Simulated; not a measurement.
# LiCNO: Seebeck coefficient of holes by PBEsol and r²SCAN

LiCNO (space group R3m, No. 160); a = 3.236 Å and c = 14.249 Å. The same cell, computed in the unnamed code with PBEsol and r²SCAN; rigid bands, constant relaxation time.

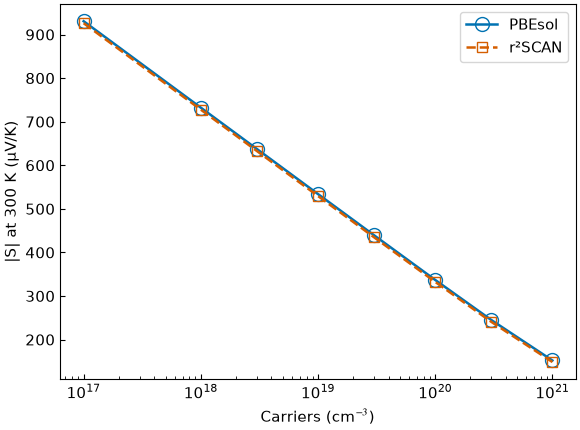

| functional | gap (eV) | |S| at 10²⁰ cm⁻³ (µV/K) |
| --- | --- | --- |
| PBEsol | 4.69 | 337 |
| r²SCAN | 5.31 | 332 |

The gap ranges from 4.69 to 5.31 eV, but |S| of holes at 10²⁰ cm⁻³ differs by only 5 µV/K: with one kind of carrier S depends on the shape of its own band edge, not on the gap. A crystal with so wide a gap can hardly be doped like this; the curves show what its bands alone would give. Whether LiCNO takes this structure at room conditions isn't tested here.

Measured cost of this study's runs, whether or not they are used above (unnamed code, LiCNO, 4 atoms), all on 2 threads of Arm Neoverse V2, shared host:

| run | level | k-mesh | cutoff | dense mesh | runs | wall time |
| --- | --- | --- | --- | --- | --- | --- |
| SCF | PBEsol | 6×6×6 | 420 eV | – | 1 | 1.1 s |
| cell relaxation | PBEsol | 9×9×9 | 420 eV | – | 3 | 8.5 to 30 s each |
| SCF | PBEsol | 9×9×9 | 420 eV | – | 1 | 2.4 s |
| SCF, dense-mesh levels and bands, from a saved state | PBEsol | 9×9×9 | 420 eV | 18×18×18 | 1 | 18 s |
| SCF and states at listed k-points, from a saved state | PBEsol | 9×9×9 | 420 eV | – | 3 | 4.2 to 10 s each |
| SCF | r2SCAN | 9×9×9 | 500 eV | – | 1 | 7.7 s |
| SCF, dense-mesh levels and bands, from a saved state | r2SCAN | 9×9×9 | 500 eV | 18×18×18 | 1 | 34 s |
| SCF and states at listed k-points, from a saved state | r2SCAN | 9×9×9 | 500 eV | – | 3 | 7.9 to 19 s each |
